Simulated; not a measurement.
# EuGa4: a relaxation

Aim: for EuGa4, find the bulk's equilibrium cell.

Program: an electronic-structure code. Level of theory: DFT PBE+U, scalar-relativistic, plane waves, PAW. These are calculated values, not measurements.

1 further run of the same task is left out (set aside as unsound or not needed).

**Experimental background.**

EuGa₄, tetragonal BaAl₄-type phase (I4/mmm): what has been measured

Q: What are the lattice constants at low temperature?

A: Single-crystal neutron diffraction gives a = 4.3795 ± 0.0003 Å and c = 10.6302 ± 0.0007 Å at 4.5 K, in the antiferromagnetic state, and a = 4.3889 ± 0.0004 Å and c = 10.6479 ± 0.0005 Å at 30 K, in the paramagnetic state [1]. Single-crystal X-ray diffraction at 90 K gives a = 4.3904 ± 0.0007 Å and c = 10.6720 ± 0.0018 Å [2]. The 30 K and 90 K cells differ mainly in c, by 0.024 Å; thermal expansion acts in this direction but is probably too small to explain all of it, so differences of technique or sample are likely to contribute.

Q: How do the europium moments order?

A: The resistivity of flux-grown crystals drops sharply below a Néel temperature of 16.3 K [3, 4]. Neutron diffraction at 4.5 K finds the propagation vector (0 0 0) with the body-centring translation broken, so that corner and body-centre Eu moments are antiparallel [1]. A calculation of this state therefore needs both Eu atoms of the conventional cell. Zero-field ¹⁵³Eu NMR on powdered crystals at 4.2 K shows unequally spaced lines, which the source takes as evidence for moments in the basal plane [5].

Q: How large is the moment?

A: The neutron refinement gives 6.4 ± 0.2 μB per Eu at 4.5 K, which its authors consider close to the 7 μB of Eu²⁺ [1]. Magnetisation at 2 K saturates at 7 μB per Eu above 7.4 T, in the spin-polarised phase [3]. Thermal disorder at 4.5 K lowers the ordered moment slightly, but probably explains only part of the difference.

Q: What is known of the Fermi surface?

A: Shubnikov–de Haas oscillations at 1.7 K, with the field along c, contain four frequencies: 30, 77, 125 and 163 T [3, 4]. Cyclotron masses from the temperature dependence of the amplitude are 0.76, 0.68 and 0.74 mₑ for the 77, 125 and 163 T orbits respectively [3, 4]. The source relates these small pockets to Weyl nodal rings with the help of band calculations [3, 4]. All these values belong to the field-induced state with moments polarised along c, so the matching calculation is a ferromagnetic one, not that of the zero-field antiferromagnet. Many-body effects also raise a cyclotron mass above the bare band mass.

Q: What are the hyperfine fields and quadrupole frequencies?

A: Fits to zero-field NMR spectra at 4.2 K give an internal field of 27.08 T at the Eu nucleus and a ¹⁵³Eu quadrupole frequency of 30.5 MHz, defined as 3eQVzz/[2I(2I−1)h] [5]. An earlier Mössbauer value of the field, quoted there, is 26.6 T [5]. For gallium the field is about 3.03 T, with quadrupole frequencies of 5.08 MHz for ⁶⁹Ga and 3.21 MHz for ⁷¹Ga; the signal is assigned only tentatively to the Ga2 site [5]. Broad line tails point to a microscopically uneven electric environment at Eu [5], whereas an ideal crystal has a single field gradient there.

Sources

[1] "Magnetic structure of divalent europium compound EuGa$_4$ studied by single crystal time-of-flight neutron diffraction" (2016, arXiv:1607.02239)
[2] "Charge density wave behavior and order-disorder in the antiferromagnetic metallic series Eu(Ga_1-xAl_x)_4" (2018, arXiv:1804.02076)
[3] "Weyl nodal ring states and Landau quantization with very large magnetoresistance in square-net magnet EuGa$_4$" (2022, arXiv:2208.06407)
[4] "Weyl nodal ring states and Landau quantization with very large magnetoresistance in square-net magnet EuGa4" (2023, doi:10.1038/s41467-023-40767-z)
[5] "153Eu and 69,71Ga Zero-Field NMR Study of Antiferromagnetic State in EuGa4" (2013, arXiv:1309.1260)

Compared below:

From “Magnetic structure of divalent europium compound EuGa4 studied by single crystal time-of-flight neutron diffraction”, 2016, arxiv:1607.02239, for a bulk crystal of EuGa4 at 30 K: lattice constant a 4.3889 ± 0.0004 Å.

From “Weyl nodal ring states and Landau quantization with very large magnetoresistance in square-net magnet EuGa4”, 2022, arxiv:2208.06407, for a powder of EuGa4 at 300 K: lattice constant c 10.6612 ± 0.00019 Å.

The results are compared with them further down.

### 1 Starting point

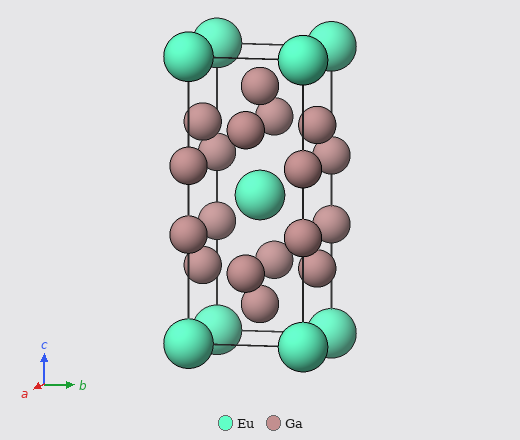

Start, viewed slightly off an axis; europium green, gallium pink. Atoms on the faces are drawn again on the opposite ones. The cell drawn here is the conventional one.

As a file:

```xyz
5
Lattice="-2.2025 2.2025 5.3968 2.2025 -2.2025 5.3968 2.2025 2.2025 -5.3968" Properties=species:S:1:pos:R:3 pbc="T T T"
Eu    0.0000    0.0000    0.0000
Ga    0.0000    2.2025    2.6984
Ga    2.2025    0.0000    2.6984
Ga    0.0000    0.0000    4.1015
Ga    0.0000    0.0000    6.6920
```

### 2 A first look at the start

Contents of input.yaml:

```yaml
crystal:
  lattice:
    - [-2.2024600673, 2.2024600673, 5.3967564563]
    - [2.2024600673, -2.2024600673, 5.3967564563]
    - [2.2024600673, 2.2024600673, -5.3967564563]
  atoms:
    - { symbol: Eu, position: [0.0, 0.0, 0.0], spin: 7.0 }
    - { symbol: Ga, position: [0.75, 0.25, 0.5] }
    - { symbol: Ga, position: [0.25, 0.75, 0.5] }
    - { symbol: Ga, position: [0.38, 0.38, 0.0] }
    - { symbol: Ga, position: [0.62, 0.62, 0.0] }
basis:
  ecutwfc: 420
kpoints:
  mp_grid: { grid: [6, 6, 6] }
hamiltonian:
  xc: pbe
  hubbard: { sites: [{ species: Eu, l: f, u_eff: 6.0 }] }
scf:
  occupations: { method: gaussian, width: 0.1 }
output:
  forces: true
  stress: true
  eigenvalues: true
  hubbard: { sites: [{ species: Eu, l: f }] }
  populations: true
magnetization:
  spin_polarized: true
```

On the command line:

```sh
dft run input.yaml --threads 8 --pin off --max-ram 14336MiB --backend cpu --events-out ev --progress --plain --runs-dir out
```

Output, cut to the lines that bear on the results:

```text
[...]
SCF converged after 17 iterations (8 of them in the search for the orbital order of the open f shells)
Magnetization: 7.0534 μB (38.0267 up, 30.9733 down)
Absolute magnetization: 7.2050 μB (∫|ρ↑−ρ↓|, with the PAW one-centre terms)
Spin contamination: 0.0253 ħ² per cell (⟨S²⟩ above its minimum at these occupations)
Per-site moments (μB) at R_I (Å): [(6.950962133635431, 1.3914927718956467), (-0.010730791847916366, 1.0772237497528268), (-0.010730791847916477, 1.0772237497528268), (-0.01241940336984121, 1.0685577783474), (-0.012419403369841663, 1.0685577783474)]
Free energy (F): -23900.496285 eV
[...]
E sigma→0 (E₀):  -23900.493379 eV
Entropy (-TS):   -0.005811 eV (-1.162 meV/atom)
Fermi energy:    10.954626 eV
[...]
--- Forces (eV/Å), atoms counted from 1 ---
  atom   1  Eu     0.00000000     0.00000000     0.00000000
  atom   2  Ga     0.00000000     0.00000000     0.00000000
  atom   3  Ga     0.00000000    -0.00000000     0.00000000
  atom   4  Ga     0.00000000    -0.00000000     0.40300569
  atom   5  Ga     0.00000000     0.00000000    -0.40300569
[...]
--- Stress (GPa, compression-positive) ---
        1.303380       0.000000       0.000000
        0.000000       1.303380       0.000000
        0.000000       0.000000       0.260767
  P = ⅓ Tr σ = 0.9558 GPa (9.558 kbar)
--- Band table (eV; the first three rows and the last of 60) ---
[...]
Occupation matrices written to <dir>
--- Löwdin populations: 5 sites ---
  site symbol       q [e]    m [muB]
     0     Eu     16.6108     7.1260
     1     Ga     13.0157    -0.0144
     2     Ga     13.0157    -0.0144
     3     Ga     13.1493    -0.0219
     4     Ga     13.1493    -0.0219
  spilling = 0.000858 (of n_electrons = 69.000000)
--- Occupation matrices: 1 shell (run DFT+U table (all-electron-ortho-atomic); ε = 4.27e-5) ---
  Eu0 f_4F: site group D4h (4/mmm)
  Eu0 f_4F up     Tr n = 6.9665  λ = 0.993 0.995 0.995 0.996 0.996 0.996 0.997  [xyz 1.00 B1u(1.00) | 2× x(x2-3y2) 0.37 Eu(1.00) | 2× xz2 0.37 Eu(1.00) | z(x2-y2) 1.00 B2u(1.00) | z3 1.00 A2u(1.00)]
  Eu0 f_4F dn     Tr n = 0.0101  λ = 0.001 0.001 0.001 0.002 0.002 0.002 0.002  [2× x(x2-3y2) 0.27 Eu(1.00) | z3 1.00 A2u(1.00) | 2× xz2 0.27 Eu(1.00) | xyz 1.00 B1u(1.00) | z(x2-y2) 1.00 B2u(1.00)]
  Tr n, λ and their labels are of the run-group-symmetrised matrices; stabiliser: 16 of 32 elements of G0×{1,Θ} (closed), max defect 2.7e-15 at τ = 9.1e-6
```

Wall time 14 s (8 threads of Arm Neoverse N1, shared host); peak memory 0.72 GiB.

By site:

```tsv
atom	moment in the atom's sphere (μB)	Löwdin electrons
Eu1	6.95	16.61
Ga2	-0.01	13.02
Ga3	-0.01	13.02
Ga4	-0.01	13.15
Ga5	-0.01	13.15
```

The probe gives pressure 1.0 GPa, largest force 0.40 eV/Å, gap on this mesh none (metal). By this gap the next run takes a mesh of 12×12×12.

[end of part 1 of 2]
